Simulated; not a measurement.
# Mo2C (Pbcn): phonon-mediated transition temperature, part 2 of 2

Wanted: λ, ω_log and Tc of Mo2C (Pbcn). The cell shown first is a relaxed one, from steps not shown here.

DFT PBEsol, scalar-relativistic, plane waves, PAW; PAW set soft_1.

So far, coupling constant λ: step 2 (resistivity: q 2×1×2, k 6×4×4, scattering 8×8×8) 0.616; step 3 (k-mesh 6×4×6, q mesh 2×2×2) 0.593. Also log mean phonon energy ħω_log (meV): step 2 23.5; step 3 24.3.

## (4) Electron–phonon run: q 3×2×3, k 9×6×6, scattering 12×8×12

The next rung changes the q mesh, which sets the reach of the force constants and couplings; the k mesh of the density and its response; the scattering mesh, which samples the Fermi surface.

File input.yaml:

```yaml
crystal:
  lattice:
    - [4.7141610573, 0.0, 0.0]
    - [0.0, 5.9980010731, 0.0]
    - [0.0, 0.0, 5.17549571]
  atoms:
    - { symbol: Mo, position: [0.2457411574, 0.1224015411, 0.0796732687] }
    - { symbol: Mo, position: [0.2542588426, 0.3775984589, 0.5796732687] }
    - { symbol: Mo, position: [0.7457411574, 0.3775984589, 0.9203267313] }
    - { symbol: Mo, position: [0.7542588426, 0.1224015411, 0.4203267313] }
    - { symbol: Mo, position: [0.7542588426, 0.8775984589, 0.9203267313] }
    - { symbol: Mo, position: [0.7457411574, 0.6224015411, 0.4203267313] }
    - { symbol: Mo, position: [0.2542588426, 0.6224015411, 0.0796732687] }
    - { symbol: Mo, position: [0.2457411574, 0.8775984589, 0.5796732687] }
    - { symbol: C, position: [0.0, 0.377257054, 0.25] }
    - { symbol: C, position: [0.5, 0.122742946, 0.75] }
    - { symbol: C, position: [0.0, 0.622742946, 0.75] }
    - { symbol: C, position: [0.5, 0.877257054, 0.25] }
kpoints:
  mp_grid: { grid: [9, 6, 6] }
hamiltonian:
  xc: pbesol
  pseudopotentials: { kind: paw, paw: { folder: soft_1 }, xc_functional: pbe }
scf:
  occupations: { method: methfessel_paxton, width: 0.2 }
output:
  eigenvalues: true
phonons:
  method: dfpt
  qmesh: [3, 2, 3]
  temperatures: { t_max: 1000, t_step: 50 }
  qpath:
    path:
      - [[0.0, 0.0, 0.0], [0.5, 0.0, 0.0], [0.5, 0.5, 0.0], [0.0, 0.5, 0.0], [0.0, 0.0, 0.0], [0.0, 0.0, 0.5], [0.5, 0.0, 0.5], [0.5, 0.5, 0.5], [0.0, 0.5, 0.5], [0.0, 0.0, 0.5]]
      - [[0.5, 0.0, 0.0], [0.5, 0.0, 0.5]]
    npoints: 6
  electrical_resistivity:
    mesh: [12, 8, 12]
    temperatures: [20.0, 50.0, 80.0, 100.0, 150.0, 200.0, 273.0, 300.0, 400.0, 500.0, 600.0, 800.0]
  superconductivity: { mesh: [12, 8, 12] }
```

Started as:

```console
$ dft run input.yaml --threads 16 --pin off --max-ram 92160MiB --backend cuda --events-out ev --progress --plain --runs-dir out --max-vram 78GiB
```

Numbers of over 12 decimals in the logs are rounded to 6 here.

What it wrote:

```text
[...]
Crystal: 12 atoms, lattice volume = 146.340 Å³
Basis set: ecut = 420 eV, 2851 PW (Γ), exchange–correlation on 64×96×72 points (8 copies of the dense FFT grid, shifted against one another)
Bands: 77, of which v1, the nominal top of the filled ones, is band 64 counted from 1 (63 counted from 0)
Symmetry: 8 space group operations
k-points: 80 of 324
[...]
SCF iter   1: F=—  HF=-40183.500202 eV  |F-HF|=—  |Δ(HF+E_count)|=         —  Δρ=1.61e-1  dr2=5.23e1  ethr=3.10e-3  ⟨swp⟩=5.0  Hψ=19250  notcnv=0
[...]
SCF iter   2: F=—  HF=-40171.571496 eV  |F-HF|=—  |Δ(HF+E_count)|=    1.19e1  S|Δr|=    0.00e0  Δρ=6.93e-2  dr2=9.16e0  ethr=3.10e-3  ⟨swp⟩=3.0  Hψ=12614  notcnv=0  defer=80
[...]
SCF iter  11: F=-40169.135449 eV  HF=-40169.135449 eV  |F-HF|=1.46e-11  |Δ(HF+E_count)|=    0.00e0  S|Δr|=    0.00e0  Δρ=1.99e-8  dr2=6.19e-13  ethr=1.00e-12  ⟨swp⟩=12.1  Hψ=26907  notcnv=0
SCF 1 converged in 11 iterations: F = -40169.135449 eV  dr2 = 6.19e-13
[...]
SCF iter   2: F=—  HF=-40169.135449 eV  |F-HF|=—  |Δ(HF+E_count)|=   5.59e-4  S|Δr|=    0.00e0  Δρ=5.07e-7  dr2=3.58e-10  ethr=1.00e-12  ⟨swp⟩=3.9  Hψ=16826  notcnv=0
[...]
SCF 2 converged in 6 iterations: F = -40169.135449 eV  dr2 = 3.89e-12
[...]
SCF 3 converged in 11 iterations: F = -40169.135449 eV  dr2 = 6.38e-13
[...]
SCF converged after 11 iterations
[...]
vibrations of 18 cells: unjudged by the run; compare a larger repeat
[...]
--- Superconductivity: potentials and phonons of a 3×2×3 supercell ---
           mesh         λ    ħω_log (meV)  μ* declared at (meV)
        12×8×12    0.6202          24.158               34.217
          6×4×6    0.6609          24.076               33.874
  λ by the species' shares of the modes' patterns: Mo 0.5403, C 0.0799
[...]
0.08      8.552         8.879         8.123         8.029         8.279         8.218          8.219
      0.10      7.071         7.315         6.569         6.503         6.721         6.681          6.680
      0.12      5.713         5.892         5.206         5.159         5.351         5.326          5.322
      0.13      5.084         5.236         4.595         4.556         4.737         4.716          4.711
      0.14      4.489         4.618         4.031         3.998         4.168         4.152          4.145
      0.16      3.412         3.502         3.039         3.015         3.167         3.154          3.145
      0.20      1.725         1.764         1.567         1.550         1.669         1.658          1.647
[...]
vibrations of 18 cells: unjudged by the run; compare a larger repeat
[...]
```

Run time: 9.6 min. Hardware: 1 × NVIDIA GB200 with 16 threads of Arm Neoverse V2, shared host; peak memory 13 GiB.

This step gave:

```
zero point energy                                       : 0.7724 eV/cell
highest frequency on the path or at a solved wavevector : 718.1 cm⁻¹
Debye temperature (second moment)                       : 770 K
resistivity at 300 K                                    : 31.77 μΩ cm, mean of the axes
coupling constant λ                                     : 0.6202
density of states at the Fermi level                    : 3.324 states/eV a spin and cell
log mean phonon energy ħω_log                           : 24.16 meV
transport coupling constant λ_tr                        : 0.6311, 0.6214, 0.6251 (xx, yy, zz)
Drude plasma energy                                     : 4.875, 3.927, 4.942 eV (xx, yy, zz)
resistivity times mean free path                        : 9.114, 15.11, 9.165 × 10⁻¹⁶ Ω m² (xx, yy, zz)
second-moment phonon energy ħω₂                         : 34.22 meV
```

Transition temperatures:

```csv
μ*,McMillan Tc (K),Allen–Dynes Tc (K),isotropic Fermi-surface Tc (K),isotropic full bandwidth Tc (K),anisotropic Fermi-surface Tc (K),anisotropic full bandwidth Tc (K),anisotropic narrow window Tc (K)
0.08,8.55,8.88,8.12,8.03,8.28,8.22,8.22
0.1,7.07,7.32,6.57,6.5,6.72,6.68,6.68
0.12,5.71,5.89,5.21,5.16,5.35,5.33,5.32
0.13,5.08,5.24,4.6,4.56,4.74,4.72,4.71
0.14,4.49,4.62,4.03,4,4.17,4.15,4.14
0.16,3.41,3.5,3.04,3.01,3.17,3.15,3.15
0.2,1.73,1.76,1.57,1.55,1.67,1.66,1.65
```

The Eliashberg function α²F has structure finer than the step of the table below, so its rows give means over 5 meV, whole bins alone (the curve runs from 0.347 to 88.5 meV). Peaks (meV: height): α²F 18.4: 0.530, 23.9: 0.660, 34.3: 0.139, 78.0: 0.57, 82.2: 0.402, 87.1: 0.250; α²F tr 18.4: 0.518, 23.9: 0.652, 34.3: 0.150, 78.0: 0.576, 81.5: 0.423, 87.1: 0.265.

The Eliashberg function α²F by phonon energy; means over each step:

```csv
phonon energy (meV),α²F,α²F tr
5,0.00133,1.0e-3
10,0.0119,0.0118
15,0.176,0.181
20,0.397,0.398
25,0.441,0.438
30,0.0665,0.0672
35,0.0769,0.0838
40,0.00542,0.00501
45,0,0
50,0,0
55,0,0
60,0,0
65,0,0
70,0,0
75,0.0714,0.0750
80,0.273,0.277
85,0.207,0.216
```

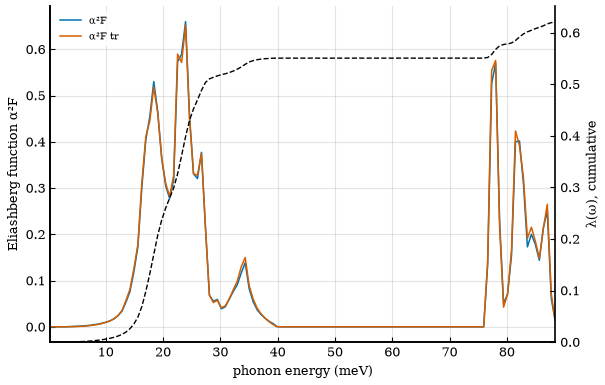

Eliashberg function α²F against phonon energy. The dashed line is the running λ.

The Eliashberg function α²F has structure finer than the step of the table below, so its rows give means over 5 meV, whole bins alone (the curve runs from 0.347 to 88.5 meV). Peaks (meV: height): α²F 18.4: 0.530, 23.9: 0.660, 34.3: 0.139, 78.0: 0.57, 82.2: 0.402, 87.1: 0.250; Mo 18.4: 0.521, 23.9: 0.642, 34.3: 0.137; C 78.0: 0.530, 82.2: 0.377, 87.1: 0.246.

The Eliashberg function α²F by phonon energy; means over each step:

```csv
phonon energy (meV),α²F,Mo,C
5,0.00133,0.00125,6.4e-5
10,0.0119,0.0113,5.6e-4
15,0.176,0.171,0.00446
20,0.397,0.387,0.00967
25,0.441,0.428,0.0125
30,0.0665,0.0650,0.00155
35,0.0769,0.0759,9.2e-4
40,0.00542,0.00538,4.3e-5
45,0,0,0
50,0,0,0
55,0,0,0
60,0,0,0
65,0,0,0
70,0,0,0
75,0.0714,0.00448,0.0669
80,0.273,0.0187,0.255
85,0.207,0.00775,0.199
```

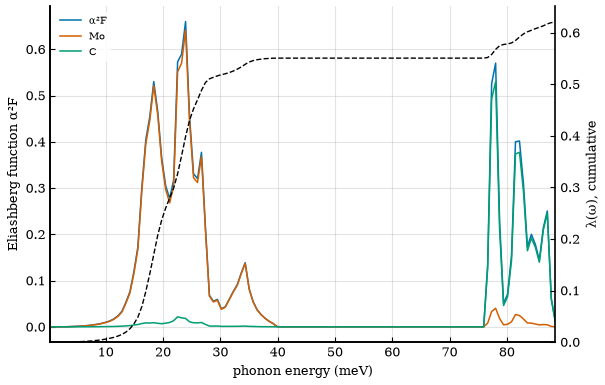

Eliashberg function α²F, plotted against phonon energy. The dashed line is the running λ.

Anisotropic full-bandwidth solution, weighted at the Fermi level. Gaps:

```csv
mu*,T (K),mean gap (meV),5 % (meV),95 % (meV),mean Z
0.1,1.67,1.02,0.898,1.15,1.61
0.1,3.34,0.981,0.86,1.11,1.61
0.1,5.01,0.796,0.698,0.898,1.61
0.1,6.01,0.541,0.474,0.61,1.61
0.13,1.18,0.716,0.616,0.816,1.61
0.13,2.36,0.685,0.589,0.781,1.61
0.13,3.54,0.555,0.477,0.633,1.61
0.13,4.24,0.377,0.324,0.429,1.61
0.16,0.789,0.475,0.399,0.55,1.61
0.16,1.58,0.454,0.381,0.526,1.61
0.16,2.37,0.367,0.308,0.426,1.61
0.16,2.84,0.249,0.209,0.289,1.61
```

Table of dTc/da2F by phonon energy:

```csv
phonon energy (meV),dTc/da2F (K/meV)
5,5.03
10,3.94
15,3.15
20,2.60
25,2.19
30,1.89
35,1.65
40,1.47
45,1.30
50,1.18
55,1.07
60,0.975
65,0.895
70,0.825
75,0.765
80,0.710
85,0.663
```

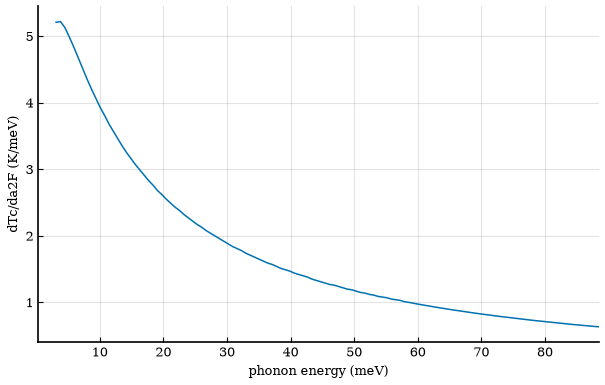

dTc/da2F against phonon energy.

Table of share of the Fermi-level states by lambda of a state:

```csv
lambda of a state,share of the Fermi-level states
0.504,0.0068
0.517,0.0153
0.530,0.0373
0.543,0.0481
0.557,0.0556
0.570,0.0642
0.583,0.0498
0.596,0.0903
0.609,0.0789
0.623,0.136
0.636,0.105
0.649,0.0706
0.662,0.0697
0.675,0.0647
0.689,0.0247
0.702,0.0184
0.715,0.0223
0.728,0.0189
0.741,0.0107
0.755,0.0079
0.768,0.0052
0.781,0
0.794,0
0.807,0
```

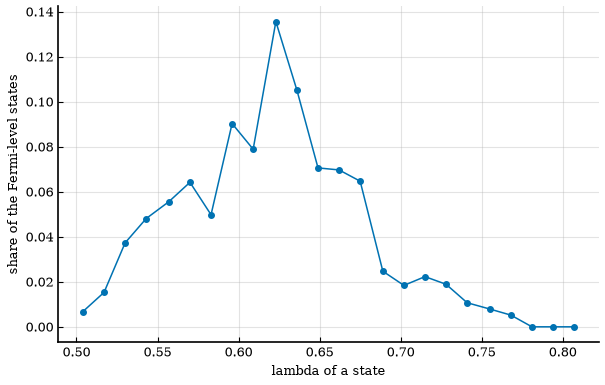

Share of the Fermi-level states, plotted against lambda of a state.

## (5) What came out

* meshes: q 3×2×3, k 9×6×6, scattering 12×8×12
* coupling constant λ: 0.620
* log mean phonon energy ħω_log: 24.2 meV
* Allen–Dynes Tc at μ* = 0.1: 7.32 K
* Allen–Dynes Tc at μ* = 0.13: 5.24 K
* anisotropic Eliashberg Tc at μ* = 0.1: 6.68 K
* anisotropic Eliashberg Tc at μ* = 0.13: 4.72 K

In words: In the last run (PBEsol, q 3×2×3, k 9×6×6, scattering 12×8×12), with λ = 0.62 and ħω_log = 24.2 meV, Tc at μ* = 0.13 is 5.1 K by McMillan's formula, 5.2 K by Allen and Dynes's and 4.7 K by the anisotropic Eliashberg equations. Allen and Dynes's formula meets the measured 3.2 K at μ* near 0.17. Raising μ* from 0.10 to 0.16 lowers the Allen–Dynes value from 7.3 to 3.5 K. The mean gap at a quarter of Tc gives 2Δ/k_B Tc = 3.52, against 3.53 in weak-coupling theory. The gap spreads from 0.62 to 0.82 meV over nine tenths of the Fermi surface. By the run's own test λ is not converged in the fine mesh: it moves by 7 % between the two finest, and by up to 21 % in the other runs. The run's transport test calls it not converged in the mesh; ρ(300 K) moves by 14 % in the component that moves most. λ of these runs moves by 7 to 21 % between their two finest meshes, and Tc by more, so small gaps between the runs or to the measured value rank nothing. Over the runs, λ takes the values 0.616, 0.593 and 0.620, in the order shown. μ* is a typed number, phonons are harmonic, and spin fluctuations are left out; at μ* = 0.13 McMillan's formula turns 1 % in λ into about 3.5 % in Tc.

Calculation against experiment:

| quantity | measured | Allen–Dynes, PBEsol, q 2×1×2, fine 8×8×8 | Eliashberg, PBEsol, q 2×1×2, fine 8×8×8 | Allen–Dynes, PBEsol, q 2×2×2, fine 8×8×8 | Eliashberg, PBEsol, q 2×2×2, fine 8×8×8 | Allen–Dynes, PBEsol, q 3×2×3, fine 12×8×12 | Eliashberg, PBEsol, q 3×2×3, fine 12×8×12 |
| --- | --- | --- | --- | --- | --- | --- | --- |
| superconducting transition temperature (μ* = 0.13) (kelvin) | 3.2 | 4.96 (+55.0 %) | 4.52 (+41.2 %) | 4.45 (+39.1 %) | 4.07 (+27.2 %) | 5.24 (+63.7 %) | 4.72 (+47.5 %) |

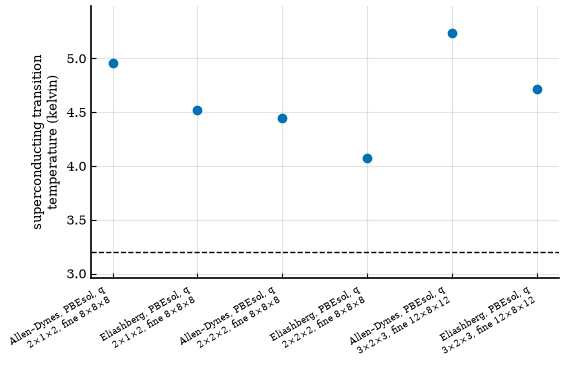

The superconducting transition temperature by level; the dashed line is the measured value.

Measured values from arxiv:2409.02380 (2024).

How well it matches: For the superconducting transition temperature, of the levels listed nearest comes Eliashberg, PBEsol, q 2×2×2, fine 8×8×8 (+27.2 %, a clear miss) and farthest Allen–Dynes, PBEsol, q 3×2×3, fine 12×8×12 (+63.7 %, a clear miss). Limits of convergence are named above.

[Logs are printed without paths, hosts, clocks, repeated set-up lines and the standing remarks that a program may print on its own settings, such as how far it seeks lower states.]

[Hosts, paths, dates, database ids (printed as entryN), source tags and the programs' standing remarks are cut or masked in the printed files.]
